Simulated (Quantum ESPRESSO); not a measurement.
# InP (F-43m): converging a phonon run, part 2 of 4

Which settings are enough for the phonons of InP (F-43m)?

Quantum ESPRESSO 7.5; DFT LDA, scalar-relativistic, plane waves, PseudoDojo norm-conserving pseudopotentials.

So far. Step 2 (A first look): A gap of 0.48 eV opens on this mesh, so the crystal is taken as an insulator; the start stands at -1.4 GPa. Step 4 (Self-consistent run for the response): The cell stands at 0.004 GPa, close enough for phonons. The relaxed cell has a = 5.823 Å (conventional setting).

The database entry behind the starting cell differs from later determinations by our own check (0.1 to 0.3 % short, probably kX units), so it need not match the best structure at ambient conditions.

**5. Zone-centre response**

At q = 0 one unit cell holds all displacements; symmetry groups them into irreducible representations that are solved one by one. The response to a field gives ε∞ and the Born charges, which polar modes need.

ph.in

```
phonons
&INPUTPH
  prefix = 'x'
  outdir = './tmp'
  fildyn = 'g.dyn'
  tr2_ph = 1.0d-18
  epsil  = .true.
/
0.000000000000 0.000000000000 0.000000000000
```

Command:

```sh
> OMP_NUM_THREADS=1 mpirun -n 8 ph.x -nk 8 -in ph.in > ph.out
```

What it wrote:

```text
[banners, grids, parts of the stress and lines that vanish by symmetry left out]
[banner, memory and clock lines left out]
Program PHONON v.7.5

     ./tmp/x.save/

     IMPORTANT: XC functional enforced from input :
     Exchange-correlation= PW
                           (   1   4   0   0   0   0   0)
     Any further DFT definition will be discarded
     Please, verify this is what you really want

     G-vector sticks info

     Reading collected, re-writing distributed wavefunctions in ./tmp/

     Number and degeneracy of irreps per q-point
       N         xq(1)         xq(2)         xq(3)   N irreps
       1   0.000000000   0.000000000   0.000000000       2
        3   3

     Calculation of q =    0.0000000   0.0000000   0.0000000

     phonons

     bravais-lattice index     =            2
     lattice parameter (alat)  =      11.0030  a.u.
     unit-cell volume          =     333.0223 (a.u.)^3
     number of atoms/cell      =            2
     number of atomic types    =            2
     kinetic-energy cut-off    =      77.0000  Ry
     charge density cut-off    =     308.0000  Ry
     convergence threshold     =      1.0E-18
     beta                      =       0.7000
     number of iterations used =            4
     Exchange-correlation= PW
                           (   1   4   0   0   0   0   0)

     celldm(1)=   11.00300  celldm(2)=    0.00000  celldm(3)=    0.00000
     celldm(4)=    0.00000  celldm(5)=    0.00000  celldm(6)=    0.00000

     crystal axes: (cart. coord. in units of alat)
               a(1) = ( -0.5000  0.0000  0.5000 )
               a(2) = (  0.0000  0.5000  0.5000 )
               a(3) = ( -0.5000  0.5000  0.0000 )

     reciprocal axes: (cart. coord. in units 2 pi/alat)
               b(1) = ( -1.0000 -1.0000  1.0000 )
               b(2) = (  1.0000  1.0000  1.0000 )
               b(3) = ( -1.0000  1.0000 -1.0000 )

     Atoms inside the unit cell:

     Cartesian axes

     site n.  atom      mass           positions (alat units)
        1  In    114.8180   tau(    1) = (    0.00000    0.00000    0.00000  )
        2  P      30.9738   tau(    2) = (   -0.25000    0.25000    0.25000  )

     Computing dynamical matrix for
                    q = (   0.0000000   0.0000000   0.0000000 )

     25 Sym.Ops. (with q -> -q+G )

     G cutoff =  944.5243  (  30467 G-vectors)     FFT grid: ( 45, 45, 45)
     number of k points=    72
                       cart. coord. in units 2pi/alat
        k(    1) = (   0.0000000   0.0000000   0.0000000), wk =   0.0011574
        k(    2) = (  -0.0833333   0.0833333  -0.0833333), wk =   0.0092593
        k(    3) = (  -0.1666667   0.1666667  -0.1666667), wk =   0.0092593
        [... further k-points left out ...]

     PseudoPot. # 1 for In read from file:
     ./pseudo/In.upf
     Pseudo is Norm-conserving + core correction, Zval = 13.0
     Using radial grid of 1894 points,  6 beta functions with:
                l(1) =   0
                l(2) =   0
                l(3) =   1
                l(4) =   1
                l(5) =   2
                l(6) =   2

     PseudoPot. # 2 for P  read from file:
     ./pseudo/P.upf
     Pseudo is Norm-conserving + core correction, Zval =  5.0
     Using radial grid of 1298 points,  6 beta functions with:
                l(1) =   0
                l(2) =   0
                l(3) =   1
                l(4) =   1
                l(5) =   2
                l(6) =   2

     Mode symmetry, T_d (-43m)  point group:

     Electric field:
     Dielectric constant
     Born effective charges as d Force / d E

     Atomic displacements:
     There are    2 irreducible representations

     Representation     1      3 modes -  To be done

     Representation     2      3 modes -  To be done

     Alpha used in Ewald sum =   2.8000

     Electric Fields Calculation

      iter #   1   av.it.:   8.1
      thresh= 1.000E-02 alpha_mix =  0.700 |ddv_scf|^2 =  9.243E-08

      iter #   2   av.it.:  15.7
      thresh= 3.040E-05 alpha_mix =  0.700 |ddv_scf|^2 =  9.029E-09

      iter #   3   av.it.:  15.8
      thresh= 9.502E-06 alpha_mix =  0.700 |ddv_scf|^2 =  1.313E-10

      iter #   4   av.it.:  16.3
      thresh= 1.146E-06 alpha_mix =  0.700 |ddv_scf|^2 =  2.120E-11

      iter #   5   av.it.:  15.7
      thresh= 4.604E-07 alpha_mix =  0.700 |ddv_scf|^2 =  4.079E-13

      iter #   6   av.it.:  15.3
      thresh= 6.387E-08 alpha_mix =  0.700 |ddv_scf|^2 =  5.654E-15

      iter #   7   av.it.:  15.6
      thresh= 7.520E-09 alpha_mix =  0.700 |ddv_scf|^2 =  1.190E-16

      iter #   8   av.it.:  15.9
      thresh= 1.091E-09 alpha_mix =  0.700 |ddv_scf|^2 =  2.246E-19

     End of electric fields calculation

          Dielectric constant in cartesian axis

          (      13.168826163       0.000000000      -0.000000000 )
          (       0.000000000      13.168826163       0.000000000 )
          (      -0.000000000       0.000000000      13.168826163 )

          Effective charges (d Force / dE) in cartesian axis without acoustic sum rule applied (asr)

           atom    1  In    Mean Z*:        2.46931
      Ex  (        2.46931       -0.00000       -0.00000 )
      Ey  (       -0.00000        2.46931        0.00000 )
      Ez  (       -0.00000        0.00000        2.46931 )
           atom    2  P     Mean Z*:       -2.49180
      Ex  (       -2.49180       -0.00000       -0.00000 )
      Ey  (        0.00000       -2.49180       -0.00000 )
      Ez  (        0.00000       -0.00000       -2.49180 )

          Effective charges Sum: Mean:       -0.02249
             -0.02249       -0.00000       -0.00000
             -0.00000       -0.02249        0.00000
             -0.00000        0.00000       -0.02249

          Effective charges (d Force / dE) in cartesian axis with asr applied:
           atom    1  In    Mean Z*:        2.48055
      E*x (        2.48055       -0.00000       -0.00000 )
      E*y (       -0.00000        2.48055        0.00000 )
      E*z (       -0.00000        0.00000        2.48055 )
           atom    2  P     Mean Z*:       -2.48055
      E*x (       -2.48055        0.00000        0.00000 )
      E*y (        0.00000       -2.48055       -0.00000 )
      E*z (        0.00000       -0.00000       -2.48055 )

     Representation #   1 modes #   1   2   3

     Self-consistent Calculation

      iter #   1   av.it.:   7.0
      thresh= 1.000E-02 alpha_mix =  0.700 |ddv_scf|^2 =  5.448E-08

      iter #   2   av.it.:  15.8
      thresh= 2.334E-05 alpha_mix =  0.700 |ddv_scf|^2 =  6.551E-09

      iter #   3   av.it.:  15.7
      thresh= 8.094E-06 alpha_mix =  0.700 |ddv_scf|^2 =  8.652E-11

      iter #   4   av.it.:  16.1
      thresh= 9.302E-07 alpha_mix =  0.700 |ddv_scf|^2 =  1.096E-11

      iter #   5   av.it.:  15.8
      thresh= 3.311E-07 alpha_mix =  0.700 |ddv_scf|^2 =  3.896E-14

      iter #   6   av.it.:  15.7
      thresh= 1.974E-08 alpha_mix =  0.700 |ddv_scf|^2 =  2.953E-16

[...]
End of self-consistent calculation

     Convergence has been achieved

     Representation #   2 modes #   4   5   6

     Self-consistent Calculation

[...]
iter #   3   av.it.:  16.1
      thresh= 7.662E-05 alpha_mix =  0.700 |ddv_scf|^2 =  4.245E-10

      iter #   4   av.it.:  16.2
      thresh= 2.060E-06 alpha_mix =  0.700 |ddv_scf|^2 =  7.934E-12

      iter #   5   av.it.:  15.4
      thresh= 2.817E-07 alpha_mix =  0.700 |ddv_scf|^2 =  7.422E-13

      iter #   6   av.it.:  16.0
      thresh= 8.615E-08 alpha_mix =  0.700 |ddv_scf|^2 =  3.723E-15

      iter #   7   av.it.:  15.4
      thresh= 6.102E-09 alpha_mix =  0.700 |ddv_scf|^2 =  1.116E-16

      iter #   8   av.it.:  16.0
      thresh= 1.056E-09 alpha_mix =  0.700 |ddv_scf|^2 =  1.714E-18

      iter #   9   av.it.:  15.7
      thresh= 1.309E-10 alpha_mix =  0.700 |ddv_scf|^2 =  6.971E-20

     End of self-consistent calculation

     Convergence has been achieved

     Number of q in the star =    1
     List of q in the star:
          1   0.000000000   0.000000000   0.000000000

          Dielectric constant in cartesian axis

          (      13.168826163       0.000000000      -0.000000000 )
          (       0.000000000      13.168826163       0.000000000 )
          (      -0.000000000       0.000000000      13.168826163 )

          Effective charges (d Force / dE) in cartesian axis without acoustic sum rule applied (asr)

           atom    1  In    Mean Z*:        2.46931
      Ex  (        2.46931       -0.00000       -0.00000 )
      Ey  (       -0.00000        2.46931        0.00000 )
      Ez  (       -0.00000        0.00000        2.46931 )
           atom    2  P     Mean Z*:       -2.49180
      Ex  (       -2.49180       -0.00000       -0.00000 )
      Ey  (        0.00000       -2.49180       -0.00000 )
      Ez  (        0.00000       -0.00000       -2.49180 )

          Effective charges Sum: Mean:       -0.02249
             -0.02249       -0.00000       -0.00000
             -0.00000       -0.02249        0.00000
             -0.00000        0.00000       -0.02249

          Effective charges (d Force / dE) in cartesian axis with asr applied:
           atom    1  In    Mean Z*:        2.48055
      E*x (        2.48055       -0.00000       -0.00000 )
      E*y (       -0.00000        2.48055        0.00000 )
      E*z (       -0.00000        0.00000        2.48055 )
           atom    2  P     Mean Z*:       -2.48055
      E*x (       -2.48055        0.00000        0.00000 )
      E*y (        0.00000       -2.48055       -0.00000 )
      E*z (        0.00000       -0.00000       -2.48055 )

     Diagonalizing the dynamical matrix

     q = (    0.000000000   0.000000000   0.000000000 )

 **************************************************************************
     freq (    1) =       0.049944 [THz] =       1.665951 [cm-1]
     freq (    2) =       0.049944 [THz] =       1.665951 [cm-1]
     freq (    3) =       0.049944 [THz] =       1.665951 [cm-1]
     freq (    4) =       9.119886 [THz] =     304.206645 [cm-1]
     freq (    5) =       9.119886 [THz] =     304.206645 [cm-1]
     freq (    6) =       9.119886 [THz] =     304.206645 [cm-1]
 **************************************************************************

     Mode symmetry, T_d (-43m)  point group:

     freq (   1-   3) =          1.7  [cm-1]   --> T_2  G_15 P_4   I+R
     freq (   4-   6) =        304.2  [cm-1]   --> T_2  G_15 P_4   I+R
```

The job ended after 3.9 min (8 MPI ranks of Arm Neoverse V1, shared host; 31 min of CPU time).

This step gave:

| Quantity | Value |
| --- | --- |
| miss of the charge sum rule | 0.02249 e |
| largest acoustic frequency at the zone centre before the sum rule | 1.67 cm⁻¹ |
| highest optical zone-centre mode (no LO-TO term) | 304.2 cm⁻¹ |
| lowest optical zone-centre mode | 304.2 cm⁻¹ |
| mean high-frequency dielectric constant | 13.17 |
| largest Born charge in size (third of the trace) | 2.492 e |

Born charge (rows field, columns displacement), before the sum rule (e), principal values of the symmetric part by kind of site:

```tsv
atom	atoms with these values	low	middle	high	mean
In1	1	2.47	2.47	2.47	2.47
P2	1	-2.49	-2.49	-2.49	-2.49
```

In full for In1:

```
2.47 0.00 0.00
0.00 2.47 0.00
0.00 0.00 2.47
```

High-frequency dielectric tensor:

```
13.17  0.00  0.00
 0.00 13.17  0.00
 0.00  0.00 13.17
```

The acoustic modes at Γ come out as far as 1.7 cm⁻¹ from zero, where they should vanish, a small numerical error; the Born charges miss their sum rule by 0.022 e, which is fair.

**6. Zone-centre analysis**

A rigid shift of the crystal must cost nothing, but grids and finite bases break this; the acoustic sum rule is imposed before the matrix is diagonalised again. With Born charges the intensities follow, and the static dielectric tensor.

dynmat.in

```
&INPUT
  fildyn = 'g.dyn'
  asr    = 'simple'
  fileig = 'dynmat.eig'
  lperm  = .true.
/
```

Command:

```sh
> dynmat.x -in dynmat.in > dynmat.out
```

What it wrote:

```text
[banner, memory and clock lines left out]
Program DYNMAT v.7.5

     Reading Dynamical Matrix from file g.dyn
     ...Force constants read
     ...epsilon and Z* read
     A direction for q was not specified:TO-LO splitting will be absent

     Polarizability (A^3 units)
     multiply by 0.197774 for Clausius-Mossotti correction
        47.787631    0.000000   -0.000000
         0.000000   47.787631    0.000000
        -0.000000    0.000000   47.787631

     IR activities are in (D/A)^2/amu units

# mode   [cm-1]    [THz]      IR
    1     -0.00   -0.0000    0.0000
    2      0.00    0.0000    0.0000
    3      0.00    0.0000    0.0000
    4    304.20    9.1198    5.8196
    5    304.20    9.1198    5.8196
    6    304.20    9.1198    5.8196

Electronic dielectric permittivity tensor (relative, adimensional)
        13.168826    0.000000   -0.000000
         0.000000   13.168826    0.000000
        -0.000000    0.000000   13.168826

 ... with zone-center polar mode contributions
        15.886769    0.000000    0.000000
         0.000000   15.886769    0.000000
         0.000000    0.000000   15.886769
```

Wall time 0.45 s (1 thread).

This step gave:

* mean static dielectric constant: 15.89

Unit eigenvectors of the mass-weighted matrix after the sum rule; no LO-TO term. Modes at Γ, with each element's share of the kinetic energy:

```tsv
mode	frequency (cm⁻¹)	symmetry	In %	P %
1	0.0	acoustic	79	21
2	0.0	acoustic	79	21
3	0.0	acoustic	79	21
4	304.2	T2	21	79
5	304.2	T2	21	79
6	304.2	T2	21	79
```

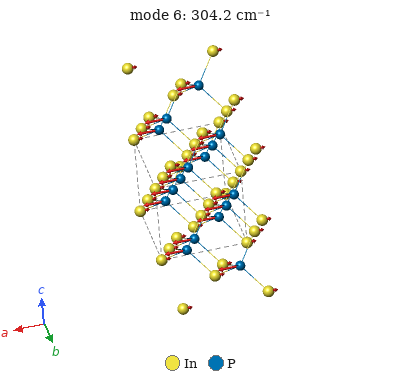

Displacement patterns of mode 6 at Γ; arrows are exaggerated. Bonds to atoms that aren't drawn are left out. 1×2×2 conventional cells are drawn. Some periodic images of atoms are drawn too.

Degenerate modes summed, no LO-TO term. Infrared lines, with heights relative to the strongest:

```tsv
position (cm⁻¹)	lines merged	label	IR intensity, relative
304	3	T2	100
```

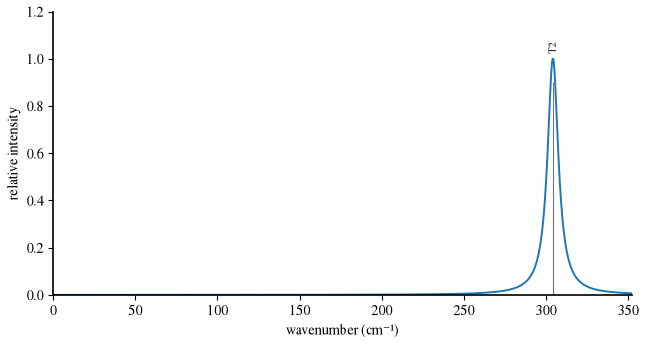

The infrared spectrum, broadened with Lorentzians of width 8 cm⁻¹; bars mark the lines.

Static dielectric tensor (ions relaxed, fixed cell):

```
15.89  0.00  0.00
 0.00 15.89  0.00
 0.00  0.00 15.89
```

The rule moves no optical mode by more than 0.1 cm⁻¹.

**7. The LO-TO splitting (1 0 0)**

A longitudinal polar mode sets up a macroscopic field that stiffens it; the term hangs on the direction from which q goes to zero.

dynmat.in

```
&INPUT
  fildyn = 'g.dyn'
  asr    = 'simple'
  fileig = 'dynmat.eig'
  q(1)   = 1.0
  q(2)   = 0.0
  q(3)   = 0.0
/
```

Command:

```sh
> dynmat.x -in dynmat.in > dynmat.out
```

What it wrote:

```text
[banner, memory and clock lines left out]
Program DYNMAT v.7.5

     Reading Dynamical Matrix from file g.dyn
     ...Force constants read
     ...epsilon and Z* read

     Polarizability (A^3 units)
     multiply by 0.197774 for Clausius-Mossotti correction
        47.787631    0.000000   -0.000000
         0.000000   47.787631    0.000000
        -0.000000    0.000000   47.787631

     IR activities are in (D/A)^2/amu units

# mode   [cm-1]    [THz]      IR
    1     -0.00   -0.0000    0.0000
    2      0.00    0.0000    0.0000
    3      0.00    0.0000    0.0000
    4    304.20    9.1198    5.8196
    5    304.20    9.1198    5.8196
    6    334.13   10.0168    5.8196
```

Run time: 0.45 s. Hardware: 1 thread.

This step gave:

| Item | Value |
| --- | --- |
| highest mode moved by the LO-TO term | 334.1 cm⁻¹ |

Zone-centre frequencies as printed; negative means imaginary. Modes:

```tsv
mode	frequency (cm⁻¹)
1	0
2	0
3	0
4	304.2
5	304.2
6	334.1
```

The field moves one mode, from 304 to 334 cm⁻¹; the others stay.

**8. Self-consistent run for the response, k mesh 4×4×4**

The response is a sum over the zone, so the k mesh is scanned at a fixed cell.

scf.in

```
&CONTROL
  calculation = 'scf'
  prefix      = 'x'
  outdir      = './tmp'
  pseudo_dir  = './pseudo'
  tprnfor     = .true.
  tstress     = .true.
/
&SYSTEM
  ibrav       = 2
  celldm(1)   = 11.0029994
  nat         = 2
  ntyp        = 2
  ecutwfc     = 77.0
  occupations = 'fixed'
  nbnd        = 11
/
&ELECTRONS
  conv_thr         = 1.0d-12
  mixing_beta      = 0.7
  electron_maxstep = 100
/
ATOMIC_SPECIES
 In    114.8180  In.upf
 P      30.9738  P.upf
ATOMIC_POSITIONS crystal
 In     0.000000000   0.000000000   0.000000000
 P      0.250000000   0.250000000   0.250000000
K_POINTS automatic
 4 4 4 0 0 0
```

Command:

```sh
> OMP_NUM_THREADS=1 mpirun -n 8 pw.x -nk 8 -in scf.in > scf.out
```

What it wrote:

```text
[banners, grids, parts of the stress and lines that vanish by symmetry left out]
[banner, memory and clock lines left out]
Program PWSCF v.7.5

[...]
kinetic-energy cutoff     =      77.0000  Ry
     charge density cutoff     =     308.0000  Ry
     scf convergence threshold =      1.0E-12
[...]
Exchange-correlation= SLA  PW   NOGX NOGC
                           (   1   4   0   0   0   0   0)
[...]
24 Sym. Ops. (no inversion) found
[...]
number of k points=     8
[...]
End of self-consistent calculation
[...]
highest occupied, lowest unoccupied level (ev):     7.1862    7.7605
!    total energy              =    -146.42970899 Ry
[...]
convergence has been achieved in  11 iterations
[...]
atom    1 type  1   force =     0.00000000    0.00000000    0.00000000
     atom    2 type  2   force =     0.00000000    0.00000000    0.00000000
     Total force =     0.000000     Total SCF correction =     0.000000
[...]
total   stress  (Ry/bohr**3)                   (kbar)     P=        1.88
[...]
XML data file, charge density, pseudopotentials, collected wavefunctions
```

It took 2.2 s on 8 MPI ranks.

**9. Zone-centre response, k mesh 4×4×4**

It starts from a fresh copy of the ground state of step 8.

ph.in: that of step 5 with these lines changed.

```diff
@@ -4,3 +4,3 @@
   outdir = './tmp'
-  fildyn = 'g.dyn'
+  fildyn = 's.dyn'
   tr2_ph = 1.0d-18
```

Command:

```sh
> OMP_NUM_THREADS=1 mpirun -n 8 ph.x -nk 8 -in ph.in > ph.out
```

What it wrote:

```text
[banners, grids, parts of the stress and lines that vanish by symmetry left out]
[banner, memory and clock lines left out]
Program PHONON v.7.5

[...]
Exchange-correlation= PW
                           (   1   4   0   0   0   0   0)
[...]
kinetic-energy cut-off    =      77.0000  Ry
     charge density cut-off    =     308.0000  Ry
     convergence threshold     =      1.0E-18
[...]
Exchange-correlation= PW
                           (   1   4   0   0   0   0   0)
[...]
q = (   0.0000000   0.0000000   0.0000000 )
     25 Sym.Ops. (with q -> -q+G )
     G cutoff =  944.5243  (  30467 G-vectors)     FFT grid: ( 45, 45, 45)
     number of k points=     8
[...]
Mode symmetry, T_d (-43m)  point group:
[...]
Dielectric constant
[...]
End of electric fields calculation
          Dielectric constant in cartesian axis
          (      73.110149820       0.000000000       0.000000000 )
[...]
Ey  (        0.00000        2.80510       -0.00000 )
      Ez  (        0.00000       -0.00000        2.80510 )
           atom    2  P     Mean Z*:       -4.77202
      Ex  (       -4.77202        0.00000        0.00000 )
      Ey  (        0.00000       -4.77202       -0.00000 )
      Ez  (        0.00000       -0.00000       -4.77202 )
          Effective charges Sum: Mean:       -1.96693
[...]
Effective charges (d Force / dE) in cartesian axis with asr applied:
           atom    1  In    Mean Z*:        3.78856
[...]
atom    2  P     Mean Z*:       -3.78856
[...]
q = (    0.000000000   0.000000000   0.000000000 )
[...]
freq (    1) =      -0.026485 [THz] =      -0.883429 [cm-1]
     freq (    2) =      -0.026485 [THz] =      -0.883429 [cm-1]
     freq (    3) =      -0.026485 [THz] =      -0.883429 [cm-1]
     freq (    4) =       9.169190 [THz] =     305.851270 [cm-1]
     freq (    5) =       9.169190 [THz] =     305.851270 [cm-1]
     freq (    6) =       9.169190 [THz] =     305.851270 [cm-1]
[...]
Mode symmetry, T_d (-43m)  point group:
     freq (   1-   3) =         -0.9  [cm-1]   --> T_2  G_15 P_4   I+R
     freq (   4-   6) =        305.9  [cm-1]   --> T_2  G_15 P_4   I+R
```

It took 32 s on 8 MPI ranks.

**10. Ground state, k mesh 6×6×6**

scf.in: that of step 8 with these lines changed.

```diff
@@ -29,2 +29,2 @@
 K_POINTS automatic
- 4 4 4 0 0 0
+ 6 6 6 0 0 0
```

Command:

```sh
> OMP_NUM_THREADS=1 mpirun -n 8 pw.x -nk 8 -in scf.in > scf.out
```

What it wrote:

```text
[banners, grids, parts of the stress and lines that vanish by symmetry left out]
[banner, memory and clock lines left out]
Program PWSCF v.7.5

[...]
kinetic-energy cutoff     =      77.0000  Ry
     charge density cutoff     =     308.0000  Ry
     scf convergence threshold =      1.0E-12
[...]
Exchange-correlation= SLA  PW   NOGX NOGC
                           (   1   4   0   0   0   0   0)
[...]
24 Sym. Ops. (no inversion) found
[...]
number of k points=    16
[...]
End of self-consistent calculation
[...]
highest occupied, lowest unoccupied level (ev):     7.1461    7.7374
!    total energy              =    -146.43776102 Ry
[...]
convergence has been achieved in  10 iterations
[...]
atom    1 type  1   force =     0.00000000    0.00000000    0.00000000
     atom    2 type  2   force =     0.00000000    0.00000000    0.00000000
     Total force =     0.000000     Total SCF correction =     0.000000
[...]
total   stress  (Ry/bohr**3)                   (kbar)     P=       -0.11
[...]
XML data file, charge density, pseudopotentials, collected wavefunctions
```

Wall time 3.3 s (8 MPI ranks); 26 s of CPU time.

[end of part 2 of 4]

[Host names and launcher messages were left out of these logs when they were recorded.]

[Logs are printed without paths, hosts, clocks, repeated set-up lines and the standing remarks that a program may print on its own settings, such as how far it seeks lower states.]

[Hosts, paths, dates, database ids (printed as entryN), source tags and the programs' standing remarks are cut or masked in the printed files.]
